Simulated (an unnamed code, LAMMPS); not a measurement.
# A ladder of settings on ionic liquid triethylsulfonium methanesulfonate with Li salt at 450 K (189 atoms)

One fixed geometry of ionic liquid triethylsulfonium methanesulfonate with Li salt at 450 K (189 atoms) is solved on a ladder of settings. A setting counts as converged where the r.m.s. difference of forces stays under 1 % of the r.m.s. force.

Calculated with the unnamed code; Kohn-Sham DFT, PBE+D3(BJ), PAW (set soft_2), plane waves.

### 1. The structure

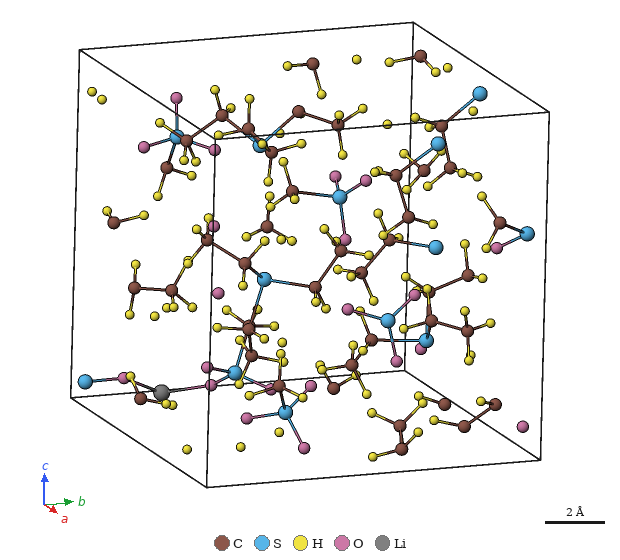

The starting structure, seen slightly off an axis (carbon brown, sulfur blue, hydrogen yellow, oxygen pink, lithium grey). Bonds to atoms that aren't drawn are left out. Some periodic images of atoms are drawn too.

The cell holds 189 atoms: 43 C, 13 S, 111 H, 21 O and 1 Li. Its edges and angles: a = 12.427 Å, b = 12.427 Å, c = 12.427 Å, α = 90.0°, β = 90.0°, γ = 90.0°. 6 triethylsulfonium, 7 methanesulfonate, 1 Li+ placed at random, at 1.2 g/cm³; overlaps pushed apart, then 10 ps at 700 K with Joung-Cheatham ions (J. Phys. Chem. B 112, 9020 (2008)); MMFF94 bonds, angles, torsions, charges and radii (Halgren, J. Comput. Chem. 17, 490 (1996)) in harmonic and 12-6 forms; charges of ions scaled by 0.8. Snapshot after 30 ps at 450 K and fixed volume.

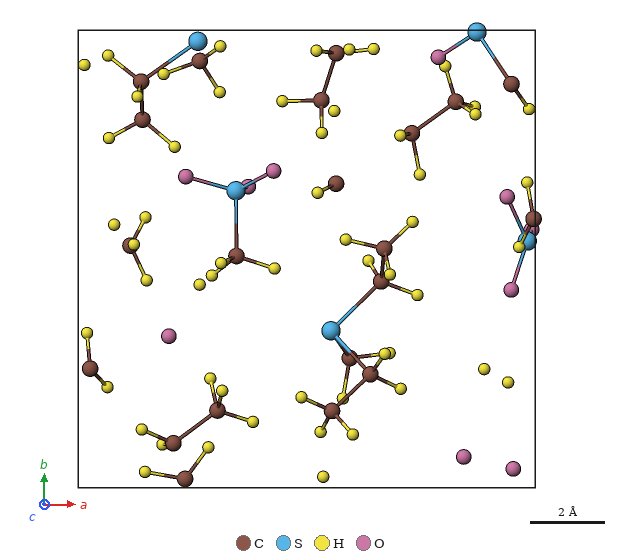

A slice 6 Å thick through the middle of the cell. Bonds to atoms that aren't drawn are left out.

Limits known from the start: The network of contacts between molecules at the start is that of the classical potential that made the cell, and needn't be the one that DFT or experiment would give. The density was typed from a rule of thumb and may lie off the real one at this temperature. Only the Γ point is sampled in the main run, in a cell whose shortest periodic width is 12 Å.

### 2. Making the structure

A classical potential makes the cell.

This step: classical MD, Joung-Cheatham ions (J. Phys. Chem. B 112, 9020 (2008)); MMFF94 bonds, angles, torsions, charges and radii (Halgren, J. Comput. Chem. 17, 490 (1996)) in harmonic and 12-6 forms; charges of ions scaled by 0.8 (LAMMPS 22 Jul 2025 - Update 4).

File in.lmp:

```
# ionic liquid triethylsulfonium methanesulfonate with Li salt
units real
atom_style full
boundary p p p
bond_style harmonic
angle_style harmonic
dihedral_style opls
improper_style harmonic
special_bonds lj 0 0 0.5 coul 0 0 0.75
read_data data.lmp
neigh_modify delay 0 every 1 check yes one 4000
comm_modify cutoff 12.0
timestep 0.5
thermo_style custom step time temp pe press density
thermo_modify norm yes
# push overlapping molecules apart
pair_style soft 2.6
pair_coeff * * 0.0
variable a equal ramp(1,60)
fix ad all adapt 1 pair soft a * * v_a
velocity all create 700 887972 mom yes dist gaussian
fix lim all nve/limit 0.03
fix lan all langevin 700 700 50 887973 zero yes
thermo 1000
run 3000 post no
unfix ad
pair_style lj/cut/coul/long 9.0
pair_modify mix arithmetic tail yes
pair_coeff 1 1 0.0678 3.3680   # C
pair_coeff 2 2 0.2681 3.6400   # S
pair_coeff 3 3 0.0216 2.5400   # H
pair_coeff 4 4 0.2681 3.4180   # S
pair_coeff 5 5 0.0763 3.0960   # O
pair_coeff 6 6 0.3367 1.4094   # Li
# [... 18 lines left out ...]
compute msd all msd com yes
thermo 7500
fix md all nvt temp 450 450 100
run 30000 post no
print "== T450: mean square displacement over the hold $(c_msd[4]:%.2f) A^2"
unfix md
uncompute msd
write_dump all custom T450.dump id type xs ys zs modify sort id
```

Run with:

```sh
$ lmp -in in.lmp -log none -nocite
```

Numbers of over 12 decimals in the logs are rounded to 6 here.

What it wrote:

```text
LAMMPS (22 Jul 2025 - Update 4)
Reading data file ...
  orthogonal box = (0 0 0) to (12.42715 12.42715 12.42715)
  189 atoms
  orthogonal box = (0 0 0) to (12.42715 12.42715 12.42715)
  175 bonds
  318 angles
  333 dihedrals
   Step          Time           Temp          PotEng         Press         Density
         0   0              700            0.60631045     4287.8231      1.2009991
      1000   500            632.90798      2.5770846      38351.646      1.2009991
      2000   1000           527.00188      2.5039585      42312.163      1.2009991
      3000   1500           556.01457      2.6471684      40704.03       1.2009991
WARNING: Bond/angle/dihedral extent > half of periodic box length
PPPM initialization ...
WARNING: System is not charge neutral, net charge = 4e-05
  G vector (1/distance) = 0.30371825
  grid = 8 8 8
  estimated relative force accuracy = 1.8102064e-05
WARNING: Bond/angle/dihedral extent > half of periodic box length
   Step          Time           Temp          PotEng         Press         Density
      3000   1500           556.01457      1.4633386      28543.777      1.2009991
      3100   1550           556.01457     -1.7680758      13593.179      1.2009991
[... 14 lines left out ...]
WARNING: Bond/angle/dihedral extent > half of periodic box length
   Step          Time           Temp          PotEng         Press         Density
      2000   1000           613.29989     -0.55311297     7652.8902      1.2009991
[... 5 lines left out ...]
WARNING: Bond/angle/dihedral extent > half of periodic box length
WARNING: Bond/angle/dihedral extent > half of periodic box length
   Step          Time           Temp          PotEng         Press         Density
[... 4 lines left out ...]
WARNING: Bond/angle/dihedral extent > half of periodic box length
WARNING: Bond/angle/dihedral extent > half of periodic box length
   Step          Time           Temp          PotEng         Press         Density
[... 2 lines left out ...]
     30000   29000          434.92399     -1.2457227      8873.3177      1.2009991
     37500   36500          430.23919     -1.2028279      15315.416      1.2009991
     45000   44000          404.45592     -1.1642248     -633.69651      1.2009991
     47000   46000          433.7267      -1.1166186     -3153.9465      1.2009991
WARNING: Bond/angle/dihedral extent > half of periodic box length
== T450: mean square displacement over the hold 13.23 A^2
```

The input also reads data.lmp (atoms, bonds and types; not printed here).

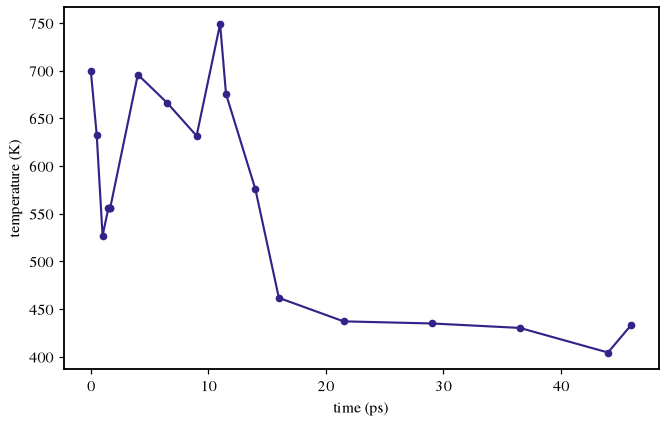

Temperature against time.

### 3. Plane-wave single point

This run is the reference for what follows, at a cutoff of 420 eV.

File input.yaml:

```yaml
crystal:
  lattice:
    - [12.42715, 0.0, 0.0]
    - [0.0, 12.42715, 0.0]
    - [0.0, 0.0, 12.42715]
  atoms:
    - { symbol: C, position: [0.30473, 0.16858, 0.37372] }
    - { symbol: C, position: [0.20843, 0.09691, 0.3619] }
    - { symbol: S, position: [0.26202, 0.97588, 0.42273] }
    - { symbol: C, position: [0.13783, 0.88776, 0.41953] }
    - { symbol: C, position: [0.14077, 0.80458, 0.33246] }
    - { symbol: C, position: [0.234, 0.01897, 0.56173] }
    - { symbol: C, position: [0.26615, 0.9329, 0.648] }
    - { symbol: H, position: [0.28913, 0.23853, 0.3156] }
    - { symbol: H, position: [0.38242, 0.14366, 0.34751] }
    - { symbol: H, position: [0.31509, 0.21162, 0.45882] }
    - { symbol: H, position: [0.18434, 0.09423, 0.27909] }
    - { symbol: H, position: [0.1393, 0.12703, 0.40896] }
    - { symbol: H, position: [0.12989, 0.85512, 0.49594] }
    - { symbol: H, position: [0.0657, 0.94469, 0.40192] }
    - { symbol: H, position: [0.21134, 0.74514, 0.34461] }
    - { symbol: H, position: [0.06741, 0.7643, 0.32607] }
    - { symbol: H, position: [0.14508, 0.84173, 0.24971] }
    - { symbol: H, position: [0.1463, 0.03434, 0.57161] }
    - { symbol: H, position: [0.28484, 0.08806, 0.59078] }
    - { symbol: H, position: [0.18706, 0.90443, 0.67847] }
    - { symbol: H, position: [0.30971, 0.86472, 0.6101] }
    - { symbol: H, position: [0.31092, 0.96493, 0.71379] }
    - { symbol: C, position: [0.48341, 0.64132, 0.16869] }
    - { symbol: C, position: [0.56401, 0.6645, 0.25906] }
    - { symbol: S, position: [0.61112, 0.80983, 0.25833] }
    - { symbol: C, position: [0.72987, 0.77471, 0.34848] }
    - { symbol: C, position: [0.82594, 0.8437, 0.33851] }
    - { symbol: C, position: [0.53194, 0.84692, 0.37458] }
    - { symbol: C, position: [0.56449, 0.94974, 0.42257] }
    - { symbol: H, position: [0.50762, 0.67772, 0.08802] }
    - { symbol: H, position: [0.40425, 0.6765, 0.20182] }
    - { symbol: H, position: [0.47542, 0.55498, 0.15961] }
    [... 151 atom lines left out ...]
    - { symbol: O, position: [0.19851, 0.33114, 0.73697] }
    - { symbol: O, position: [0.14906, 0.13889, 0.74736] }
    - { symbol: H, position: [0.06431, 0.21965, 0.57838] }
    - { symbol: H, position: [0.94031, 0.22995, 0.67909] }
    - { symbol: H, position: [0.01951, 0.338, 0.61679] }
    - { symbol: Li, position: [0.03461, 0.2583, 0.00343] }
kpoints:
  mp_grid: { grid: [1, 1, 1] }
hamiltonian:
  xc: pbe
  dispersion: d3bj
scf:
  occupations: { method: fixed }
output:
  forces: true
  stress: true
  populations: true
  dos:
    method: { smearing: { sigma: 0.15 } }
    de: 0.1
    projected: { site_lists: { C: [C], H: [H], Li: [Li], O: [O], S: [S] } }
  eigenvalues: true
  write_density: true
  write_potential: true
  volumetric_format: npy
```

Run with:

```sh
$ dft run input.yaml --threads 8 --pin off --max-ram 15872MiB --backend cpu --events-out ev --progress --plain --runs-dir out
```

What it wrote:

```text
Engine: dft, x86_64-unknown-linux-gnu
Pseudopotentials: kind: paw
Pseudopotential: C, paw, valence charge 4, recommended cutoff 420 eV (normal), C.paw
Pseudopotential: S, paw, valence charge 6, recommended cutoff 420 eV (normal), S.paw
Pseudopotential: H, paw, valence charge 1, recommended cutoff 420 eV (normal), H.paw
Pseudopotential: O, paw, valence charge 6, recommended cutoff 420 eV (normal), O.paw
Pseudopotential: Li, paw, valence charge 3, recommended cutoff 420 eV (normal), Li.paw
[... 5 lines on functional and potentials left out ...]
Crystal: 189 atoms, lattice volume = 1919.175 Å³
Basis set: ecut = 420 eV, 37529 PW (Γ), exchange–correlation on 180×180×180 points (8 copies of the dense FFT grid, shifted against one another)
Bands: 434, of which v1, the nominal top of the filled ones, is band 245 counted from 1 (244 counted from 0)
Symmetry: 1 space group operations
Space group: P1 (ITA 1), of the structure as read, at distance tolerance 1.2e-4 Å
k-points: 1
[... 11 lines on functional and potentials left out ...]
Initial density: superposition of atomic densities (neutral atoms: chi_scale 0, normalization atom), corrected by the library's trained network
Initial wavefunctions: pseudopotential atomic-orbital guess
Functional: x = pbe(κ = 0.804, μ = 0.219515), c = pbe(β = 0.066725)
SCF iter   1: F=—  HF=-36410.730132 eV  |F-HF|=—  |Δ(HF+E_count)|=         —  Δρ=5.87e-3  dr2=2.08e0  ethr=1.77e-3  ⟨swp⟩=4.0  Hψ=1622  notcnv=0  defer=183
preconditioner: auto → Resta (q_TF=auto, 2.173 Å⁻¹)  ε∞=2.5  [insulator: Δε(μ)=2.956 eV  Ē_g=15.038 eV  n_scr=340 (ndim 8)  ℏωp=18.5 eV  f_vac=0.187  ε∞_Penn≈2.5]
SCF iter   2: F=—  HF=-36410.065626 eV  |F-HF|=—  |Δ(HF+E_count)|=   6.65e-1  Δρ=3.09e-3  dr2=5.19e-1  ethr=4.24e-4  ⟨swp⟩=2.0  Hψ=506  notcnv=0  defer=184
SCF iter   3: F=—  HF=-36409.906439 eV  |F-HF|=—  |Δ(HF+E_count)|=   1.59e-1  Δρ=1.91e-3  dr2=1.18e-1  ethr=1.06e-4  ⟨swp⟩=2.0  Hψ=424  notcnv=0  defer=187
SCF iter   4: F=—  HF=-36409.870340 eV  |F-HF|=—  |Δ(HF+E_count)|=   3.61e-2  Δρ=9.32e-4  dr2=1.91e-2  ethr=2.41e-5  ⟨swp⟩=2.0  Hψ=740  notcnv=0  defer=186
SCF iter   5: F=—  HF=-36409.866592 eV  |F-HF|=—  |Δ(HF+E_count)|=   3.75e-3  Δρ=3.71e-4  dr2=2.60e-3  ethr=3.90e-6  ⟨swp⟩=2.0  Hψ=498  notcnv=0  defer=187
SCF iter   6: F=—  HF=-36409.866548 eV  |F-HF|=—  |Δ(HF+E_count)|=   4.43e-5  Δρ=1.83e-4  dr2=5.68e-4  ethr=5.30e-7  ⟨swp⟩=2.0  Hψ=496  notcnv=0  defer=183
SCF iter   7: F=—  HF=-36409.866546 eV  |F-HF|=—  |Δ(HF+E_count)|=   1.83e-6  Δρ=5.07e-5  dr2=4.96e-5  ethr=1.16e-7  ⟨swp⟩=2.0  Hψ=496  notcnv=0  defer=182
SCF iter   8: F=—  HF=-36409.869360 eV  |F-HF|=—  |Δ(HF+E_count)|=   2.81e-3  Δρ=1.70e-5  dr2=5.59e-6  ethr=1.01e-8  ⟨swp⟩=2.0  Hψ=497  notcnv=0  defer=182
SCF iter   9: F=—  HF=-36409.869364 eV  |F-HF|=—  |Δ(HF+E_count)|=   4.24e-6  Δρ=9.60e-6  dr2=1.54e-6  ethr=1.14e-9  ⟨swp⟩=2.0  Hψ=496  notcnv=0  defer=182
SCF iter  10: F=—  HF=-36409.869364 eV  |F-HF|=—  |Δ(HF+E_count)|=   5.93e-8  Δρ=3.07e-6  dr2=1.63e-7  ethr=3.15e-10  ⟨swp⟩=2.0  Hψ=496  notcnv=0  defer=182
SCF iter  11: F=-36409.869364 eV  HF=-36409.869364 eV  |F-HF|=1.18e-8  |Δ(HF+E_count)|=   6.94e-8  Δρ=9.24e-7  dr2=1.71e-8  ethr=2.04e-11  ⟨swp⟩=22.0  Hψ=4287  notcnv=0
SCF 1 converged in 11 iterations: F = -36409.869364 eV  dr2 = 1.71e-8
  greatest PAW one-centre occupation: 1.000 electrons in one spin orbital (limit 2), on the Li atom at site 188 (counted from 0), in its partial waves of l = 0
WARN: The input density's exchange-correlation potential varies sharply where the density is thin. Do not read a vacuum level from v_tot or v_xc, or from such a field of the output density. On a cell that repeats whose density bears no net charge and no dipole along the vacuum's axis use v_es (v_loc + v_h of the components); [...]
SCF converged after 11 iterations
Free energy (F): -36409.869364 eV
Harris-Foulkes:  -36409.869364 eV  (|F-HF|=1.18e-8)
Internal energy: -36409.869364 eV  (E = F + TS)
E sigma→0 (E₀):  -36409.869364 eV
Fermi energy:    1.094949 eV
--- Per-component energies (eV) ---
  E_band       = -3482.274836
  E_kinetic    = 10686.115564
  E_local      = -32088.723262  (includes V_loc(G=0)·N_el)
  E_nonlocal   = 2691.945855
  E_hartree    = 11727.331897
  E_xc         = -5913.668424
  E_vxc        = -7007.472260  (∫ρ·V_xc dr)
  E_paw        = -15494.884431  (= ΣΔE_a)
  E_vpaw       = -1218.704759  (= ΣTr[D̂ρ^β])
  E_aug_tail   = -0.099585  (compensation charges beyond the density's cutoff)
  E_ewald      = -8006.536523
  E_disp       = -11.350453  (pairwise vdW)
  E_smearing   = -0.000000  (= −TS)
  E_closure    = -0.000000  (closes the sum)
  Σ components = -36409.869364   (vs F -36409.869364, Δ=0.00e0)
--- Forces (eV/Å), atoms counted from 1 ---
  atom   1  C     -0.65272820     4.78145247     0.90335871
  atom   2  C      0.89881100     0.46206629     0.98119371
  atom   3  S     -2.72013215    -0.47830270     0.84622554
  atom   4  C     -1.06267646     1.64639877    -2.71800077
  atom   5  C      3.00495596     0.20065691    -1.24809539
  atom   6  C      1.21869995     0.27467329     2.11318283
  atom   7  C     -1.52699095    -1.05127941    -1.73346583
  atom   8  H      0.20977428    -0.71824055     0.76976804
  atom   9  H      0.79257976    -1.02696104    -0.28594008
  atom  10  H     -0.34933610    -1.30048248    -1.85983307
  atom  11  H     -0.03930710    -0.86025571    -0.89352843
  atom  12  H      0.19842965    -0.34945660     0.04958494
  atom  13  H     -0.03224597    -0.83104128     2.00915491
  atom  14  H      1.48168995    -0.69348655     0.71584609
[...]
atom 188  H     -0.38496740     2.15087461    -0.15576573
  atom 189  Li     0.46797173     0.12058414    -0.00552716
  max |Σ_I F_I| component: 1.16e-4 eV/Å
--- Stress (GPa, compression-positive) ---
        2.555936       0.628487      -0.136056
        0.628486       1.856316       0.860305
       -0.136054       0.860305       2.470479
  P = ⅓ Tr σ = 2.2942 GPa (22.942 kbar)
--- Band table (eV) ---
  k-point 0: bands = ["-41.7161", "-21.9057", "-21.8520", "-21.8078", [... 418 levels ...], "11.2882", "11.3183", "11.3510", "11.3668", "11.4083", "11.4282", "11.4578", "11.5056", "11.5481", "11.6167", "11.6246", "11.6504"]
--- Löwdin populations: 189 sites ---
  site symbol       q [e]
     0      C      4.4547
     1      C      4.3394
     2      S      5.2723
[...]
188     Li      2.2572
  spilling = 0.017299 (of n_electrons = 490.000000)
```

It took 12 s on 8 threads of Intel Xeon Platinum 8488C (Sapphire Rapids), shared host; peak memory 2.8 GiB; 86 s of CPU time.

Reading the cycles: dr2 is the Hartree energy of the density residual (eV), the measure of convergence; HF is the Harris–Foulkes estimate of the energy, which meets the free energy F at convergence.

The program notes that the exchange-correlation potential is rough where the density is thin.

The run gave:

```yaml
free_energy: -36409.8694 eV
free_energy_per_atom: -192.6448 eV/atom
scf_cycles: 11
pressure: 2.294 GPa
r_m_s_force_component: 1.219 eV/Å
longest_force: 6.964 eV/Å
fermi_energy: 1.095 eV
spacing_of_highest_filled_and_lowest_empty_level: 1.383 eV
spilling_of_the_projection: 0.0173
```

The r.m.s. force component of 1.2 eV/Å and the pressure of 2.3 GPa set the scale for the differences below.

### 4. K-mesh 2×2×2

A denser mesh tests the sampling of the Brillouin zone.

input.yaml, the sections that differ from step 3:

```yaml
kpoints:
  mp_grid: { grid: [2, 2, 2] }
output:
  forces: true
  stress: true
  populations: intrinsic
  dos:
    method: { smearing: { sigma: 0.1 } }
    de: 0.1
    projected: { site_lists: { C: [C], H: [H], Li: [Li], O: [O], S: [S] } }
  eigenvalues: true
# crystal, hamiltonian, scf: as in step 3
```

What it wrote:

```text
[...]
Crystal: 189 atoms, lattice volume = 1919.175 Å³
Basis set: ecut = 420 eV, 37529 PW (Γ), exchange–correlation on 180×180×180 points (8 copies of the dense FFT grid, shifted against one another)
Bands: 434, of which v1, the nominal top of the filled ones, is band 245 counted from 1 (244 counted from 0)
Symmetry: 1 space group operations
[...]
k-points: 8
[...]
SCF iter   1: F=—  HF=-36410.730096 eV  |F-HF|=—  |Δ(HF+E_count)|=         —  Δρ=5.87e-3  dr2=2.08e0  ethr=1.77e-3  ⟨swp⟩=4.0  Hψ=12980  notcnv=0  defer=1464
[...]
SCF iter  10: F=—  HF=-36409.867013 eV  |F-HF|=—  |Δ(HF+E_count)|=   6.68e-8  Δρ=3.10e-6  dr2=1.66e-7  ethr=3.14e-10  ⟨swp⟩=2.0  Hψ=4150  notcnv=0  defer=1456
SCF iter  11: F=-36409.867013 eV  HF=-36409.867013 eV  |F-HF|=1.18e-8  |Δ(HF+E_count)|=   6.62e-8  Δρ=9.25e-7  dr2=1.73e-8  ethr=2.04e-11  ⟨swp⟩=17.8  Hψ=25521  notcnv=0
SCF 1 converged in 11 iterations: F = -36409.867013 eV  dr2 = 1.73e-8
[...]
SCF converged after 11 iterations
Free energy (F): -36409.867013 eV
[...]
Internal energy: -36409.867013 eV  (E = F + TS)
E sigma→0 (E₀):  -36409.867013 eV
Fermi energy:    1.096484 eV
[...]
Σ components = -36409.867013   (vs F -36409.867013, Δ=0.00e0)
--- Forces (eV/Å), atoms counted from 1 ---
  atom   1  C     -0.65278614     4.78068437     0.90375705
  atom   2  C      0.89835576     0.46359457     0.97857219
  atom   3  S     -2.72047635    -0.48269768     0.84525768
  atom   4  C     -1.06242813     1.64593542    -2.71823902
[...]
atom 189  Li     0.46762856     0.12037515    -0.00500740
  max |Σ_I F_I| component: 1.08e-4 eV/Å
--- Stress (GPa, compression-positive) ---
        2.547663       0.629430      -0.135923
        0.629429       1.855925       0.860350
       -0.135922       0.860350       2.468212
  P = ⅓ Tr σ = 2.2906 GPa (22.906 kbar)
--- Band table (eV; the first three rows and the last of 8) ---
[...]
--- intrinsic populations: 189 sites ---
  site symbol       q [e]
     0      C      4.5154
     1      C      4.4138
     2      S      5.3129
[...]
188     Li      2.2581
  spilling = -0.000000 (of n_electrons = 490.000000)
```

Wall time 1.8 min (8 threads); peak memory 13 GiB.

The program notes that it cut back its work space to fit the memory limit.

Forces differ from the reference by 1.8 meV/Å r.m.s., 0.15 % of their size, well within a tolerance of 1 %; the gap by -0.011 eV. It took 1.8 min and 11 cycles; the reference's time can't be set against it, since the two runs asked for unlike analyses.

(Part 1 of 3 ends here.)

[Logs are printed without paths, hosts, clocks, repeated set-up lines and the standing remarks that a program may print on its own settings, such as how far it seeks lower states.]

[Hosts, paths, dates, database ids (printed as entryN), source tags and the programs' standing remarks are cut or masked in the printed files.]

[The MMFF94 radii named for the starting cell were scaled by 0.96; in molecules described by MMFF94, hydrogen bound to N, O or S took a small fixed 12-6 site in their place.]
